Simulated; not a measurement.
**SiH$_{2}$F$_{2}$: single-point calculation**

SiH$_{2}$F$_{2}$, computed with RKS wB97M-V/def2-TZVPP.

The geometry comes from this level: PBE0-D4/def2-TZVP.

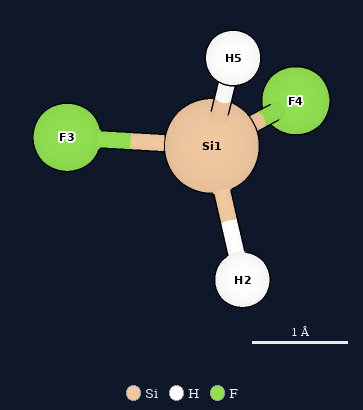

*The structure (ball-and-stick view, seen at a tilt; atoms are numbered from 1 in the order of the input).*

Bond lengths as drawn: F–Si 1.59 Å and H–Si 1.47 Å.

### Input
```yaml
crystal:
  periodic: [false, false, false]
  atoms:
    - {symbol: Si, position_ang: [-0.914023, -0.904835, -0.374331]}
    - {symbol: H, position_ang: [-0.917731, -0.802595, 1.096451]}
    - {symbol: F, position_ang: [-1.066972, 0.552184, -0.980685]}
    - {symbol: F, position_ang: [-2.174129, -1.756179, -0.823017]}
    - {symbol: H, position_ang: [0.296470, -1.524330, -0.944069]}
basis:
  gaussian: {orbitals: def2-TZVPP}
hamiltonian: {xc: {name: wB97M-V}}
```

Machine: 4 threads of Intel Xeon, 54 GiB of memory available, shared host.

Launched with:
```bash
dft run in.yaml --threads 4 --pin off --events-out ev --progress --plain --max-ram 9574MiB
```

### What the program printed
```
Functional definition: wB97M-V
  name "wB97M-V"
  cite "Mardirossian & Head-Gordon, J. Chem. Phys. 144, 214110 (2016) doi:10.1063/1.4952647"
  cite "Becke, J. Chem. Phys. 107, 8554 (1997) doi:10.1063/1.475007"
  cite "Vydrov & Van Voorhis, J. Chem. Phys. 133, 244103 (2010) doi:10.1063/1.3521275"
  # Of w^i u^j: cxij and so on, Table III.
  parameter omega = 0.3/bohr
  parameter cx = 0.15
  parameter cx01 = 1.007
  parameter cx10 = 0.259
  parameter css00 = 0.443
  parameter css04 = -1.437
  parameter css10 = -4.535
  parameter css20 = -3.390
  parameter css43 = 4.278
  parameter cos00 = 1.000
  parameter cos10 = 1.358
  parameter cos20 = 2.924
  parameter cos21 = -8.812
  parameter cos60 = -1.390
  parameter cos61 = 9.142
  parameter b = 6.0
  parameter c = 0.01
  gx(w, u) = 1 - cx + cx01*u + cx10*w
  gss(w, u) = css00 + css04*u^4 + css10*w + css20*w^2 + css43*w^4*u^3
  gos(w, u) = cos00 + cos10*w + (cos20 + cos21*u)*w^2 + (cos60 + cos61*u)*w^6
  exchange = spin_sum(e_x_unif_sr(omega)*gx(b97_w, b97_u_x)) + cx*exact_x_sr(omega) + exact_x_lr(omega)
  correlation = spin_sum(e_c_pw_mod_same_spin*gss(b97_w, b97_u_same))
      + integral(e_c_pw_mod_opposite_spin*gos(b97_w_opposite, b97_u_opposite)) + vv10(b, c)
721 factors; their error is unknown
148 factors; integrals over basis functions are off by at most 1.1e-5 eV
mean field evaluation 1: about -13345.8142 eV, gradient 4.1e1 eV
mean field evaluation 2: about -13345.3858 eV, gradient 4.8e1 eV
mean field evaluation 4: about -13348.1739 eV, gradient 2.6e-1 eV
mean field evaluation 8: about -13348.1952 eV, gradient 3.7e-3 eV
mean field -13348.19523256 eV, -490.5371270650 hartree, gradient 8.6e-6 eV, S^2 0.000000; 0 other end points of the search recorded, 0 dependent functions left out
reference -13348.19526839 eV, -490.5371283817 hartree; 17, 17 occupied and 115, 115 virtual orbitals, 721 factors
Total energy: -13348.19526839 eV, -490.5371283817 hartree
```

### Results in brief

```json
{"quantity": "outcome", "value": "converged"}
{"quantity": "total energy", "value": "−13348.1953 eV"}
{"quantity": "SCF solution under orbital rotations", "value": "stable"}
{"quantity": "wall time", "value": "1.2 s (CPU time 4.2 s)"}
{"quantity": "peak memory", "value": "0.45 GiB"}
```
